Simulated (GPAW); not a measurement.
**How little is enough? Convergence of the optics of TlCl**

Which mesh, basis and number of bands does the spectrum of TlCl need?

Method: DFT, PBE, plane-wave PAW (GPAW data sets), scalar-relativistic, RPA, optical limit, in GPAW 26.7.0.

The database entry behind the starting cell differs from later determinations by our own check (0.1 to 0.3 % short, probably kX units), so it need not match the best structure at ambient conditions.

## (1) Starting point

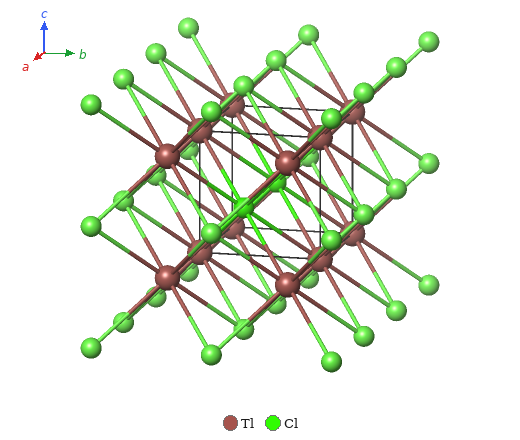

The starting structure, seen slightly off an axis (thallium brown, chlorine green). 2×1×1 cells are drawn. Some periodic images of atoms are drawn too.

## (2) Ground state

The self-consistent density comes first; it also tells whether there is a gap, which decides the occupations and the need for a Drude term.

The input, gs.py:

```python
from ase import Atoms
from ase.dft.bandgap import bandgap
from gpaw import GPAW, PW, FermiDirac

atoms = Atoms(['Tl', 'Cl'],
              cell=[[3.834000000000, 0.000000000000, 0.000000000000],
                    [0.000000000000, 3.834000000000, 0.000000000000],
                    [0.000000000000, 0.000000000000, 3.834000000000]],
              scaled_positions=[[0.000000000000, 0.000000000000, 0.000000000000],
                                [0.500000000000, 0.500000000000, 0.500000000000]],
              pbc=[True, True, True])
atoms.calc = GPAW(mode=PW(500), xc='PBE', kpts={'size': (6, 6, 6), 'gamma': True},
                  occupations=FermiDirac(0.05), maxiter=150, txt='gs.txt')
print('energy (eV)', atoms.get_potential_energy())
print('Fermi level (eV)', atoms.calc.get_fermi_level())
print('valence electrons', atoms.calc.get_number_of_electrons())
print('gap (eV)', bandgap(atoms.calc, output=None)[0])
print('direct gap (eV)', bandgap(atoms.calc, direct=True, output=None)[0])
atoms.calc.write('gs.gpw')
```

Run with:

```sh
> OMP_NUM_THREADS=1 python gs.py
```

Numbers of over 12 decimals in the logs are rounded to 6 here.

The program printed:

```text
__  _  _
 | _ |_)|_||  |
 |__||  | ||/\| - 26.7.0

Versions:
  Python: 3.12.14
  ASE:    3.29.0
  Numpy:  2.5.5
  Scipy:  1.18.1
  Libxc:  7.0.0

Input parameters:
  mode=PW(ecut=500.0),
  kpts=MonkhorstPack(size=(6, 6, 6), gamma=True),
  maxiter=150,
  occupations=Occupations(name='fermi-dirac', width=0.05, fixmagmom=False),
  xc=XC(name='PBE')

Diagonalizing LCAO Hamiltonian
Converting LCAO to pw mode
   .--------.
[...]
|          2 |        -6.652 |     2.000 |
|          3 |        -6.410 |     2.000 |
[...]
|         11 |        11.051 |     0.000 |
|         12 |        11.051 |     0.000 |

Gap: 2.026 eV
Transition (v -> c):
  (s=0, k=10, n=9, [0.50, 0.00, 0.00]) -> (s=0, k=10, n=10, [0.50, 0.00, 0.00])
No difference between direct/indirect transitions

--- standard output ---
energy (eV) -6.217389
Fermi level (eV) 4.281038
valence electrons 20.0
gap (eV) 2.025673
direct gap (eV) 2.025673
[key lines of the parts left out:]
Converged in 8 steps
Free energy:      -6.217389
dipole moment: (-15.885757, -15.885757, -15.885757)  # |e|*Ang
```

Elapsed: 4.5 s, on 1 thread of Arm Neoverse V2, shared host; peak memory 0.13 GiB.

There is a gap, 2.03 eV on this mesh (points off the mesh can give less), so no carriers' term is needed.

## (3) Bands for the response

At the fixed density, many empty bands are solved on the mesh of the response, since the spectrum sums over them.

The input, nscf.py:

```python
from ase.dft.bandgap import bandgap
from gpaw import GPAW, FermiDirac

calc = GPAW('gs.gpw').fixed_density(kpts={'size': (9, 9, 9), 'gamma': True}, nbands=61, convergence={'bands': 55},
                                    occupations=FermiDirac(0.001), txt='nscf.txt')
print('gap (eV)', bandgap(calc, output=None)[0])
print('direct gap (eV)', bandgap(calc, direct=True, output=None)[0])
print('top band over the Fermi level (eV)', min(calc.get_eigenvalues(kpt=k)[54] for k in range(len(calc.get_ibz_k_points()))) - calc.get_fermi_level())
calc.write('full.gpw', mode='all')
```

Run with:

```sh
> OMP_NUM_THREADS=1 python nscf.py
```

The program printed:

```text
Diagonalizing LCAO Hamiltonian
Converting LCAO to pw mode
convergence criteria:
- Maximum integral of absolute [eigenst]ate change: 4e-08 eV^2 / valence electron
maximum number of iterations: 150

SCF iterations
|iter     |      energy | eigst |  dens |
|iter:   1||             | +3.90 |       |
|iter:   2||             | +2.67 |       |
|iter:   3||             | +1.57 |       |
[...]
|iter:  12||             | -6.79 |       |
|iter:  13||             | -7.30 |       |
|iter:  14||             | -7.63c|       |
SCF steps: 14
  __  _  _
 | _ |_)|_||  |
 |__||  | ||/\| - 26.7.0

Versions:
  Python: 3.12.14
  ASE:    3.29.0
  Numpy:  2.5.5
  Scipy:  1.18.1
  Libxc:  7.0.0

Input parameters:
  mode=PW(ecut=500.0),
  convergence={'bands': 55},
  gpts=array([20, 20, 20]),
  kpts=MonkhorstPack(size=(9, 9, 9), gamma=True),
  maxiter=150,
  nbands=61,
  occupations=Occupations(name='fermi-dirac', width=0.001, fixmagmom=False),
  parallel={},
  xc=XC(name='PBE')

--- standard output ---
gap (eV) 2.320636
direct gap (eV) 2.320636
top band over the Fermi level (eV) 43.118939
```

Wall time 48 s (1 thread); peak memory 0.19 GiB.

## (4) Dielectric function, RPA

Transitions between filled and empty bands, summed over the zone, give the optical response, so mesh, band count and broadening shape it.

The induced potential is part of this response.

The input, df.py:

```python
from gpaw.response.df import DielectricFunction

df = DielectricFunction('full.gpw', frequencies={'type': 'nonlinear', 'domega0': 0.03, 'omega2': 8},
                        ecut=60,
                        eta=0.15,
                        nbands=55,
                        txt='df.txt')
for direction in ['x']:
    df.get_dielectric_function(xc='RPA', direction=direction, filename=f'df_{direction}.csv')
```

Run with:

```sh
> OMP_NUM_THREADS=1 python df.py
```

The program printed:

```text
Using integrator: PointIntegrator
NonLinearFrequencyDescriptor(from 0.000 to 59.990 eV, 488 points)
Nonperiodic BCs:  [False False False]
Using integrator: PointIntegrator
NonLinearFrequencyDescriptor(from 0.000 to 59.990 eV, 488 points)
Nonperiodic BCs:  [False False False]

Calculating chi0 body with:
    Ground state adapter containing:
    Number of spins: 1
    Number of kpoints: 729
    Number of irreducible kpoints: 35
    Number of completely occupied states: 10
    Number of partially occupied states: 10

    Linear response parametrization:
    q_c: [0.0, 0.0, 0.0]
[...]
Calculating chi0 optical extensions with:
    Ground state adapter containing:
    Number of spins: 1
    Number of kpoints: 729
    Number of irreducible kpoints: 35
    Number of completely occupied states: 10
    Number of partially occupied states: 10

    Linear response parametrization:
    Number of frequency points: 488
    Planewave cutoff: 60.0
    Number of bands: 55
    Number of planewaves: 57
    Broadening (eta): 0.15
Integrating chi0 head and wings.

Symmetries of q_c:
    Direct symmetries (Uq -> q): 48
    Indirect symmetries (TUq -> q): 0
In total 48 allowed symmetries.

35 groups of equivalent kpoints. 95.198903% reduction.

Integral kind: spectral function wings
```

Run time: 6.6 s. Hardware: 1 thread; peak memory 0.29 GiB.

Values under the direct gap are tails of Lorentzian lines. The Im ε, E ∥ x by photon energy; read off at these points:

```tsv
photon energy (eV)	Im ε, E ∥ x
0.0	0
1.0	0.0548
2.0	0.251
3.0	1.33
4.0	4.38
5.0	8.99
5.4	9.53
6.0	5.65
7.0	3.25
8.0	2.73
9.0	1.13
10.0	1.61
10.5	1.85
11.0	1.65
12.0	0.869
13.0	1.09
14.0	1.15
```

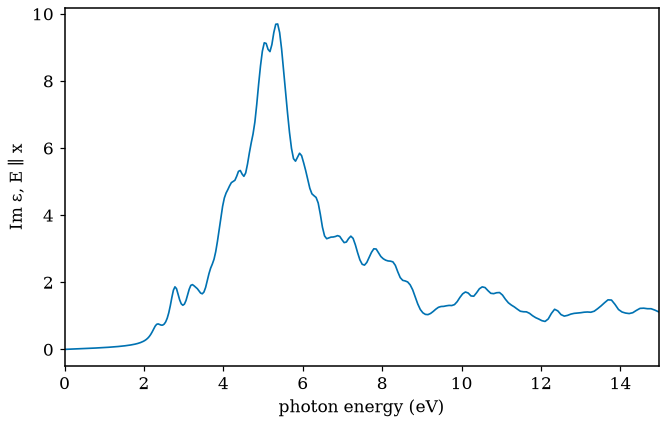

Im ε, E ∥ x against photon energy.

The Im ε, E ∥ x has its highest peak at 5.37 eV. 

## (5) K-mesh of the sum at mesh points

A plain sum over mesh points converges slowly, because sharp features of the joint density of states are sampled at few places.

Changes to df.py since step 4:

```diff
@@ -5,3 +5,3 @@
                         eta=0.15,
-                        nbands=55,
+                        nbands=39,
                         txt='df.txt')
```

Each run of this series follows a band step on its own mesh, and only the first axis is run.

```tsv
k-mesh of the sum at mesh points	electronic dielectric constant ε∞, mean over x, y and z (by symmetry where fewer were run)	against the last (%)	curve against the last (%)	time	memory (GiB)
4×4×4	5.584	+12.09	37.8	14 s	0.28
5×5×5	4.89	-1.83	21.9	14 s	0.28
6×6×6	5.061	+1.59	17.2	25 s	0.28
9×9×9	4.981	+0.00	0.0	54 s	0.29
```

The curve's departure is the area between Im ε of a run and of the last, over the area under the last, as far as both reach. Times are for 1 thread of Arm Neoverse V2, shared host, the bands' step included.

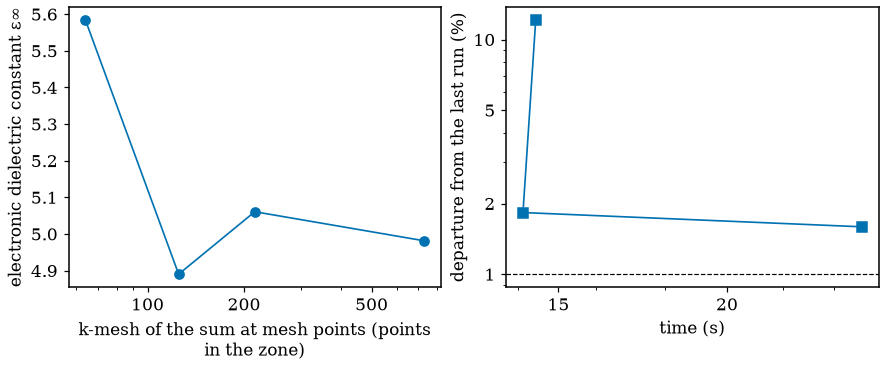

The result against the k-mesh of the sum at mesh points, and its departure from the last run against time; the dashed line marks 1 %.

The Im ε has structure finer than the step of the table below, so its rows give means over 0.5 eV, whole bins alone (the curve runs from 0 to 15.0 eV). Peaks (eV: height): 4×4×4 2.02: 4.83, 3.14: 4.44, 4.56: 13.2, 5.32: 13.5, 6.55: 6.38, 8.39: 4.53; 6×6×6 3.22: 2.71, 3.94: 6.13, 5.03: 9.56, 5.82: 8.20; 9×9×9 5.37: 9.70.

The runs together. Table of Im ε by photon energy; means over each step:

```tsv
photon energy (eV)	4×4×4	6×6×6	9×9×9
0.5	0.0516	0.0299	0.0247
1.0	0.141	0.0736	0.0555
1.5	0.509	0.208	0.107
2.0	3.08	1.00	0.295
2.5	0.948	0.458	0.948
3.0	2.58	1.50	1.63
3.5	1.48	1.91	1.97
4.0	1.55	4.58	4.11
4.5	8.75	5.55	5.45
5.0	7.11	8.21	8.39
5.5	9.50	7.11	8.19
6.0	4.27	6.50	5.41
6.5	5.03	3.70	3.83
7.0	2.32	3.06	3.31
7.5	2.14	3.21	2.79
8.0	2.58	2.47	2.78
8.5	3.10	1.93	2.17
9.0	0.996	1.55	1.25
9.5	1.97	1.45	1.25
10.0	1.33	1.34	1.54
10.5	1.99	1.59	1.74
11.0	0.887	1.73	1.57
11.5	1.01	1.31	1.16
12.0	0.891	0.848	0.921
12.5	1.44	0.965	1.07
13.0	1.22	1.13	1.09
13.5	1.29	1.24	1.29
14.0	1.18	1.42	1.20
14.5	1.15	1.08	1.18
```

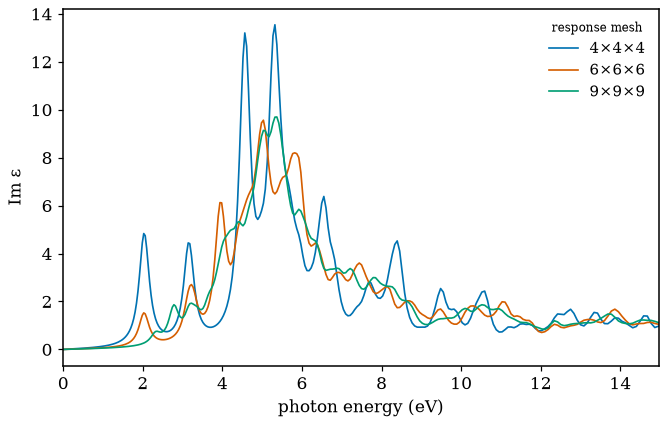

Im ε, plotted against photon energy.

The last two runs still differ by 1.6 %, so the k-mesh of the sum at mesh points isn't converged to 1 % within this series. The curve still moves by 17 % between the last two runs.

## (6) Number of bands

Each empty band adds transitions at higher energy and a little to the static response.

Changes to df.py since step 5:

```diff
@@ -5,3 +5,3 @@
                         eta=0.15,
-                        nbands=39,
+                        nbands=14,
                         txt='df.txt')
```

The other runs of the series differ from it in this setting alone.

```tsv
number of bands	electronic dielectric constant ε∞, mean over x, y and z (by symmetry where fewer were run)	against the last (%)	time	memory (GiB)
14 bands	4.812	-3.39	51 s	0.26
17 bands	4.901	-1.62	51 s	0.27
24 bands	4.946	-0.70	52 s	0.27
37 bands	4.968	-0.26	53 s	0.28
55 bands	4.981	+0.00	54 s	0.29
```

Times are for 1 thread of Arm Neoverse V2, shared host, the bands' step included.

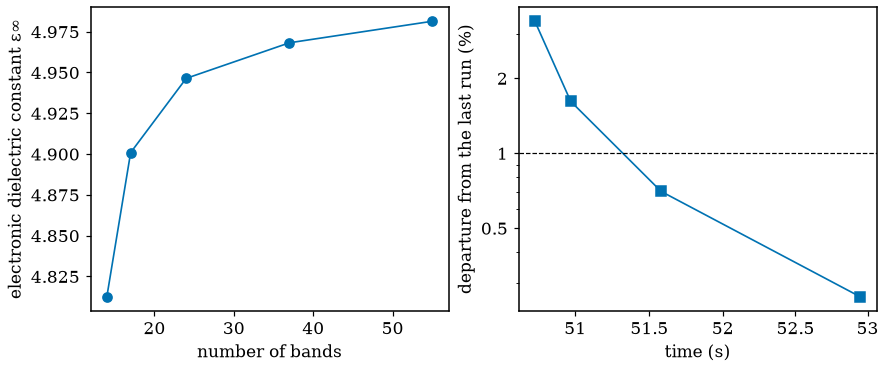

The result against the number of bands, and its departure from the last run against time; the dashed line marks 1 %.

The runs together. Im ε against photon energy; read off at these points:

```tsv
photon energy (eV)	14 bands	24 bands	55 bands
0.0	0	0	0
0.5	0.0242	0.0243	0.0245
1.0	0.0542	0.0544	0.0548
1.5	0.103	0.103	0.104
2.0	0.245	0.249	0.251
2.5	0.725	0.741	0.747
3.0	1.30	1.32	1.33
3.5	1.68	1.69	1.70
4.0	4.30	4.33	4.38
4.5	5.13	5.14	5.18
```

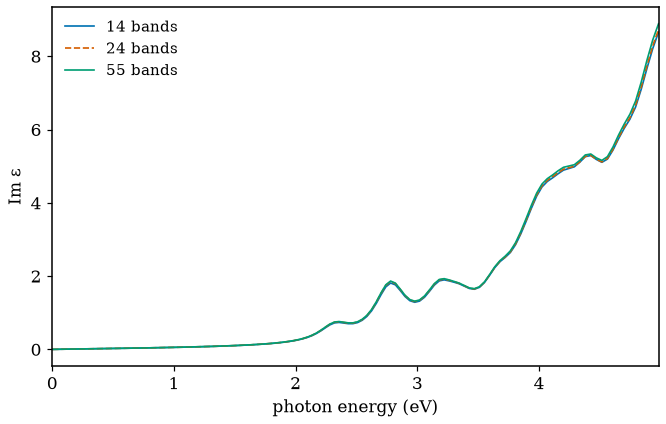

Im ε against photon energy.

From 24 bands on, the result stays within 1 % of the last run, at 95 % of its time.

## (7) Local-field cutoff

This series holds local fields. The dielectric matrix grows with this cutoff, and its cost grows faster.

The input, df.py:

```python
from gpaw.response.df import DielectricFunction

df = DielectricFunction('full.gpw', frequencies={'type': 'nonlinear', 'domega0': 0.03, 'omega2': 8},
                        ecut=10,
                        eta=0.15,
                        nbands=55,
                        txt='df.txt')
for direction in ['x']:
    df.get_dielectric_function(xc='RPA', direction=direction, filename=f'df_{direction}.csv')
```

The other runs of the series differ from it in this setting alone.

```tsv
local-field cutoff	electronic dielectric constant ε∞, mean over x, y and z (by symmetry where fewer were run)	against the last (%)	main peak (eV)	curve against the last (%)	time	memory (GiB)
10 eV	5.766	+16.33	5.32	25.4	53 s	0.22
20 eV	5.762	+16.26	5.33	24.6	53 s	0.22
40 eV	4.993	+0.75	5.35	2.6	54 s	0.23
60 eV	4.981	+0.51	5.34	1.6	54 s	0.29
100 eV	4.965	+0.17	5.35	0.6	57 s	0.55
150 eV	4.956	+0.00	5.35	0.0	69 s	1.6
```

Times are for 1 thread of Arm Neoverse V2, shared host, the bands' step included.

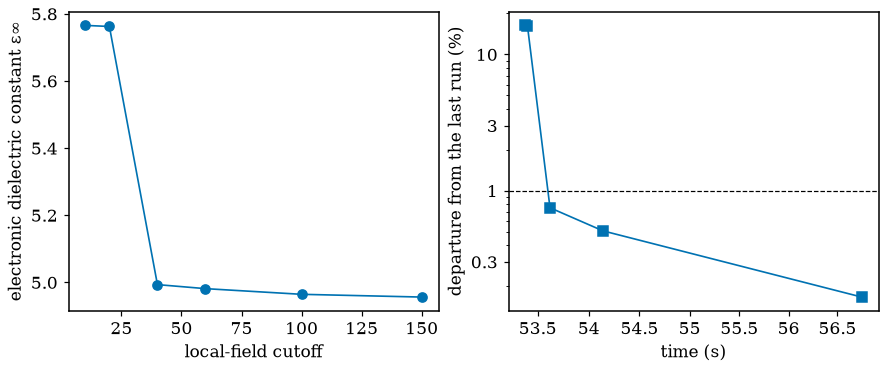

The result against the local-field cutoff, and its departure from the last run against time; the dashed line marks 1 %.

The runs together. The Im ε by photon energy; read off at these points:

```tsv
photon energy (eV)	10 eV	60 eV	150 eV
0.0	0	0	0
1.0	0.0646	0.0548	0.0540
2.0	0.289	0.251	0.247
3.0	1.51	1.33	1.31
4.0	5.18	4.38	4.24
5.0	11.6	8.99	8.92
5.3	11.7	9.60	9.60
5.4	11.3	9.53	9.58
6.0	6.72	5.65	5.69
7.0	4.01	3.25	3.27
8.0	3.44	2.73	2.75
9.0	1.16	1.13	1.13
10.0	2.52	1.61	1.58
10.4	2.70	1.73	1.67
11.0	1.92	1.65	1.67
12.0	1.11	0.869	0.908
13.0	1.64	1.09	1.03
14.0	1.55	1.15	1.10
```

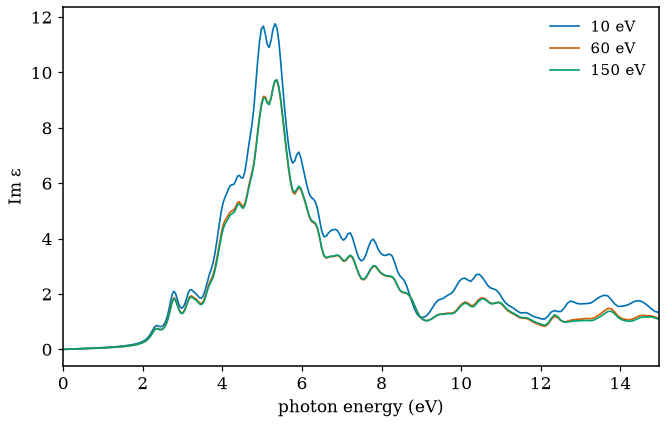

Im ε, plotted against photon energy.

From 40 eV on, the result stays within 1 % of the last run, at 78 % of its time. The whole curve is within 5 % from 40 eV on. The first run holds no local fields at all, since the cutoff lies under the shortest reciprocal vector.

## (8) Outcome

| Property | Result |
| --- | --- |
| k-mesh of the sum at mesh points | not converged (4.981, 54 s) |
| number of bands | 24 bands (4.946, 52 s) |
| local-field cutoff | 40 eV (4.993, 54 s) |

In words: Settings that hold the static response within 1 %: local-field cutoff: 40 eV; number of bands: 24 bands. Not converged here: k-mesh of the sum at mesh points. The static response is most sensitive to the local-field cutoff, where the cheapest run is off by 16.3 %. For the whole curve within 5 %: local-field cutoff: 40 eV. Converging each setting alone doesn't prove that they hold together. Convergence concerns the numerics only. Excitons and phonon-assisted transitions are missing; PBE gaps are as a rule too small, which pulls the onset down and ε∞ up, while the missing spin-orbit coupling works the other way with such heavy atoms. Spin-orbit coupling is left out although heavy atoms are present. The sum runs over mesh points, so small or evenly spaced maxima can still be ripples of the mesh.

[Machine, clock and banner lines and Python warnings are left out of the logs.]

[Logs are printed without paths, hosts, clocks, repeated set-up lines and the standing remarks that a program may print on its own settings, such as how far it seeks lower states.]

[Hosts, paths, dates, database ids (printed as entryN), source tags and the programs' standing remarks are cut or masked in the printed files.]
